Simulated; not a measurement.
# The crystal structure of Al₃Pd₅

Al₃Pd₅, orthorhombic, space group Pbam (No. 55), with a = 5.359 Å, b = 10.491 Å and c = 4.015 Å. Cell and atoms were relaxed with PBEsol.

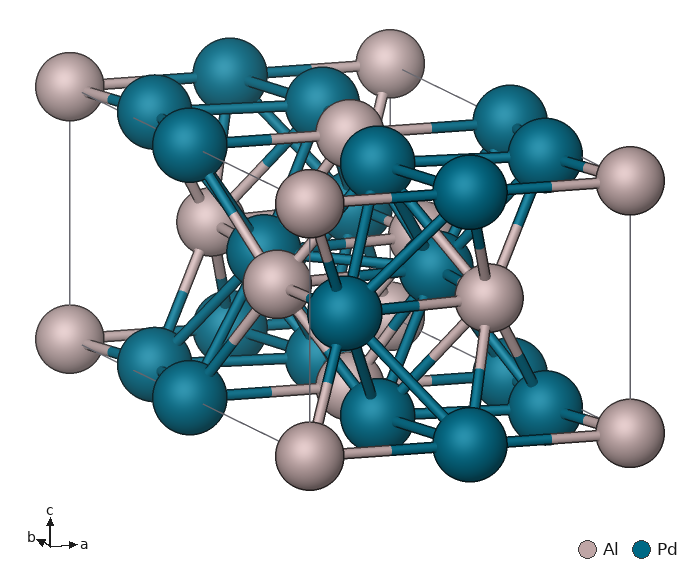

Of the 6 Al atoms in the cell, 2 have eight Pd neighbours, six at 2.51 Å and two at 2.68 Å, at the corners of a distorted cube. The other 4 have ten Pd neighbours, 2.58–2.83 Å away. Of the 10 Pd atoms in the cell, 4 have seven Pd and six Al neighbours, 2.51–3.01 Å away. 2 have six Pd and six Al neighbours, six at 2.66–2.68 Å and six at 2.83–2.84 Å, at the corners of a distorted cuboctahedron. The other 4 have seven Pd and five Al neighbours, 2.51–2.87 Å away.

The conventional cell holds 2 formula units in 225.7 Å³, which makes a density of 9.02 g/cm³. The structure is taken as given: this run doesn't tell whether it is the form that the compound takes at room conditions.

The run (cell relaxation, PBEsol, Al3Pd5, 16 atoms, k-mesh 7×4×10, cutoff 420 eV) took 1.8 min on 4 threads of Intel Xeon Platinum 8488C (Sapphire Rapids), shared host.
